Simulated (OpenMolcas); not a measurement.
**Run report: Ti³⁺, multiconfigurational calculation**

- system: Ti³⁺, among 6 point charges of −1 e at 1.66 Å, octahedron (Oh), whose field is part of the energies.
- method: state-averaged CASSCF, active space 1 electron in the shell 3d, basis ANO-RCC-VDZP, DKH2 scalar Hamiltonian, spin-orbit coupling by RASSI with atomic mean-field integrals (OpenMolcas)

Input file:
```
&GATEWAY
Coord
1

Ti 0.0 0.0 0.0
Basis=ANO-RCC-VDZP
Group=XYZ
NoMove
AngMom=0.0 0.0 0.0
AMFI
XField
3 Angstrom 0
1.660000 0.000000 0.000000 -1.000000
0.000000 1.660000 0.000000 -1.000000
0.000000 0.000000 1.660000 -1.000000
&SEWARD
&RASSCF
FileOrb=start.orb
Symmetry=1
Spin=2
nActEl=1 0 0
Inactive=3 6
Ras2=5 0
CIRoot=5 5 1
SDav=5
CIMx=300
Iter=120 100
PrWF=0.3
OrbListing=Nothing
MaxOrb=0
>>> COPY $Project.JobIph JOB001
&RASSI
NrOfJobIphs=1 5
1 2 3 4 5
IphNames
JOB001
EJob
SpinOrbit
DIPRint=1.0
SOCoupling=1000.0
Subsets=2
Property=9
'ANGMOM' 1 'ANGMOM' 2 'ANGMOM' 3 'MLTPL  1' 1 'MLTPL  1' 2 'MLTPL  1' 3
'AMFI' 1 'AMFI' 2 'AMFI' 3
SOProperty=3
'ANGMOM' 1 'ANGMOM' 2 'ANGMOM' 3
```

The file start.orb holds starting orbitals from an earlier step. A driver script formed the levels outside the program, from RASSI's spin-orbit matrix and the active-space energies, averaged over the components of each term or state.

Hardware: 1 thread of Arm Neoverse V1, 24 GiB of memory available, shared host.

Command:
```bash
OMP_NUM_THREADS=1 MOLCAS_MEM=1689 MOLCAS_PROJECT=a pymolcas a.inp > a.log  # once for each step of the input, in one work folder
```

The program's output (extracts):
```
--- SEWARD ---
Basis set label: TI.ANO-RCC...5S4P2D1F.

      Electronic valence basis set:
      ------------------
      Associated Effective Charge  22.000000 au
      Associated Actual Charge     22.000000 au
      Nuclear Model: Point charge

      Shell  nPrim  nBasis  Cartesian Spherical Contaminant
         s      21       5        X
         p      15       4        X
         d      10       2                 X
         f       6       1                 X
                  Relativistic Douglas-Kroll-Hess integrals:
                    - DKH order of Hamiltonian: 2
                    - DKH order of Properties : 0
                  Atomic mean-field integrals
--- RASSCF ---
Wave function specifications:
      -----------------------------

      Number of closed shell electrons          18
      Number of electrons in active shells       1
      Max number of holes in RAS1 space          0
      Max nr of electrons in RAS3 space          0
      Number of inactive orbitals                9
      Number of active orbitals                  5
      Number of secondary orbitals              20
      Spin quantum number                      0.5
      State symmetry                             1
Orbital specifications:
      -----------------------

      Symmetry species                           1   2
                                                ag  au
      Frozen orbitals                            0   0
      Inactive orbitals                          3   6
      Active orbitals                            5   0
      RAS1 orbitals                              0   0
      RAS2 orbitals                              5   0
      RAS3 orbitals                              0   0
      Secondary orbitals                         7  13
      Deleted orbitals                           0   0
      Number of basis functions                 15  19
      Number of CSFs                             5
      Number of root(s) required                 5
      Iter CI   SX   CI       RASSCF       Energy    max ROT     max BLB   max BLB  Level Ln srch  Step   QN
          iter iter root      energy       change     param      element    value   shift minimum  type update
 Nr of preliminary CI iterations:   1
        1   1    6    0  -856.75553596    0.00E+00  -1.79E-01*   4  10 2 -2.37E-01*  0.49   0.00    SX    NO
        2   1    5    0  -856.82130729   -6.58E-02* -3.82E-02    5  11 2  3.66E-02*  0.59   0.00    SX    NO
        3   1    5    0  -856.82338365   -2.08E-03* -1.46E-02    6  12 2  9.07E-03*  0.59   0.00    SX    NO
        4   1    5    0  -856.82364107   -2.57E-04*  5.09E-03    6  12 2  3.43E-03*  0.59   0.00    SX    NO
        5   1    4    0  -856.82367613   -3.51E-05*  3.00E-03    5  11 2  1.23E-03*  0.60   1.60    LS   YES
        6   1    4    0  -856.82368181   -5.68E-06*  2.99E-04    4   7 2 -2.94E-04*  0.60   1.01    QN   YES
        7   1    4    0  -856.82368196   -1.56E-07* -1.55E-04    6   9 2 -1.06E-04*  0.60   1.52    LS   YES
        8   1    3    0  -856.82368198   -2.07E-08*  2.16E-05    1  10 2 -1.87E-05   0.60   1.00    QN   YES
        9   1    3    0  -856.82368198   -3.98E-10   9.45E-07    6  16 2  4.08E-06   0.60   1.10    QN   YES
      Convergence after  9 iterations
       10   1    3    0  -856.82368198   -1.22E-11   9.45E-07    3   9 1  5.72E-07   0.60   1.10    QN   YES
      Natural orbitals and occupation numbers for root  1
      sym 1:   1.000000  -0.000000   0.000000  -0.000000  -0.000000
      Natural orbitals and occupation numbers for root  2
      sym 1:  -0.000000   0.000000   0.000000   1.000000   0.000000
      Natural orbitals and occupation numbers for root  3
      sym 1:  -0.000000   1.000000   0.000000   0.000000  -0.000000
::    RASSCF root number  1 Total energy:   -856.83992405
::    RASSCF root number  2 Total energy:   -856.83992405
::    RASSCF root number  3 Total energy:   -856.83992405
::    RASSCF root number  4 Total energy:   -856.79931889
::    RASSCF root number  5 Total energy:   -856.79931889
--- RASSI ---
SPIN-FREE ENERGIES:
  (Shifted by EMIN (a.u.) =       -856.8399240454)

 SF State       Relative EMIN(au)   Rel lowest level(eV)    D:o, cm**(-1)      L_eff

     1             0.0000000000        0.0000000000              0.0000         2.0
     2             0.0000000000        0.0000000000              0.0000         2.0
     3             0.0000000000        0.0000000000              0.0000         2.0
     4             0.0406051582        1.1049226426           8911.8021         2.0
     5             0.0406051582        1.1049226426           8911.8021         2.0
     Dipole printing threshold changed to   1.00000000E+00
Eigenvalues of complex Hamiltonian:
   -----------------------------------
  (Shifted by EMIN (a.u.) =       -856.8399240454)

 SO State       Relative EMIN(au)   Rel lowest level(eV)    D:o, cm**(-1)     J-value

     1            -0.0003379398        0.0000000000              0.0000         1.7
     2            -0.0003379398        0.0000000000              0.0000         1.6
     3            -0.0003379398        0.0000000000              0.0000         1.4
     4            -0.0003379398        0.0000000000              0.0000         1.3
     5             0.0006424263        0.0266771202            215.1655         2.0
     6             0.0006424263        0.0266771202            215.1655         2.0
     7             0.0406218849        1.1145736099           8989.6424         2.1
     8             0.0406218849        1.1145736099           8989.6424         2.1
     9             0.0406218849        1.1145736099           8989.6424         1.2
    10             0.0406218849        1.1145736099           8989.6424         1.2
Weights of the five most important spin-orbit-free states for each spin-orbit state.

 SO State  Total energy (au)           Spin-free states, spin, and weights
 -------------------------------------------------------------------------------------------------------
    1        -0.000338       3 0.5  0.6664    2 0.5  0.1666    1 0.5  0.1665    5 0.5  0.0003    4 0.5  0.0001
    2        -0.000338       2 0.5  0.5242    1 0.5  0.2548    3 0.5  0.2207    5 0.5  0.0003    4 0.5  0.0002
    3        -0.000338       3 0.5  0.4457    1 0.5  0.4115    2 0.5  0.1423    4 0.5  0.0003    5 0.5  0.0002
    4        -0.000338       1 0.5  0.5000    2 0.5  0.4996    4 0.5  0.0003    5 0.5  0.0001    3 0.5  0.0000
    5         0.000642       1 0.5  0.3333    3 0.5  0.3333    2 0.5  0.3333    5 0.5  0.0000    4 0.5  0.0000
    6         0.000642       3 0.5  0.3333    1 0.5  0.3333    2 0.5  0.3333    5 0.5  0.0000    4 0.5  0.0000
    7         0.040622       5 0.5  0.9996    3 0.5  0.0002    2 0.5  0.0002    1 0.5  0.0000    4 0.5  0.0000
    8         0.040622       5 0.5  0.9996    3 0.5  0.0002    2 0.5  0.0002    1 0.5  0.0000    4 0.5  0.0000
    9         0.040622       4 0.5  0.9996    1 0.5  0.0003    2 0.5  0.0001    3 0.5  0.0001    5 0.5  0.0000
   10         0.040622       4 0.5  0.9996    1 0.5  0.0003    2 0.5  0.0001    3 0.5  0.0001    5 0.5  0.0000
 -------------------------------------------------------------------------------------------------------
```

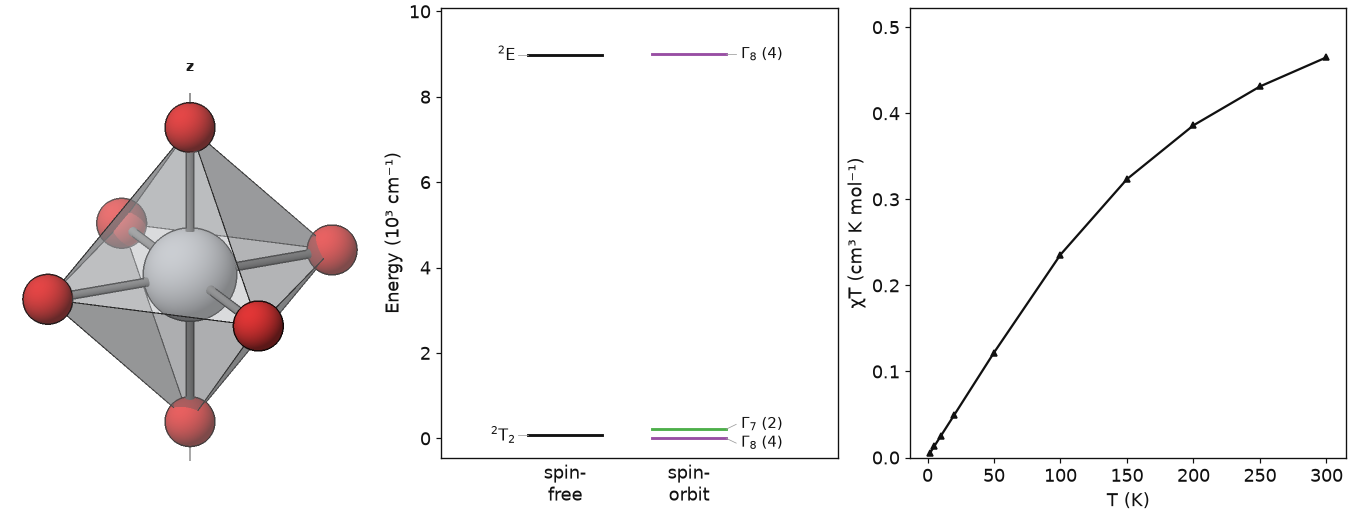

Figure 1. Ti³⁺ (3d) among 6 point charges of −1 e at 1.66 Å, arranged as: octahedron (Oh), with its levels and susceptibility. Labels give the representation in O, Td, D4 or D3 as the site allows (double group for half-integer spin) where it could be assigned and, in brackets, the degeneracy; spin-free states, where drawn, share the zero of the spin-orbit levels. Powder susceptibility by Van Vleck's formula. The ground level is Γ₈, 4-fold degenerate, 100 % from states of spin multiplicity 2. The next level lies at 215 cm⁻¹ (Γ₇). The lowest spin-free state is ²T₂, from the free-ion D term; of the same spin there follows at 8,910 cm⁻¹ (²E) above it. A ligand-field fit to the spin-free states gives |10Dq| = 8,910 cm⁻¹. χT is 0.00564 cm³ K mol⁻¹ at 2 K and 0.465 at 300 K, an effective moment of 1.93 μB.

Results in brief:

- outcome: converged
- energy of the lowest spin-free term: −856.83992 hartree
- energy of the lowest spin-orbit level: −856.84026 hartree
- largest spread among components of a term: 0.0 cm⁻¹
- wall time: 1.6 s
- peak memory: 0.35 GiB

Remarks:

Caveats: point charges lack covalency, field too small at true ligand charges.
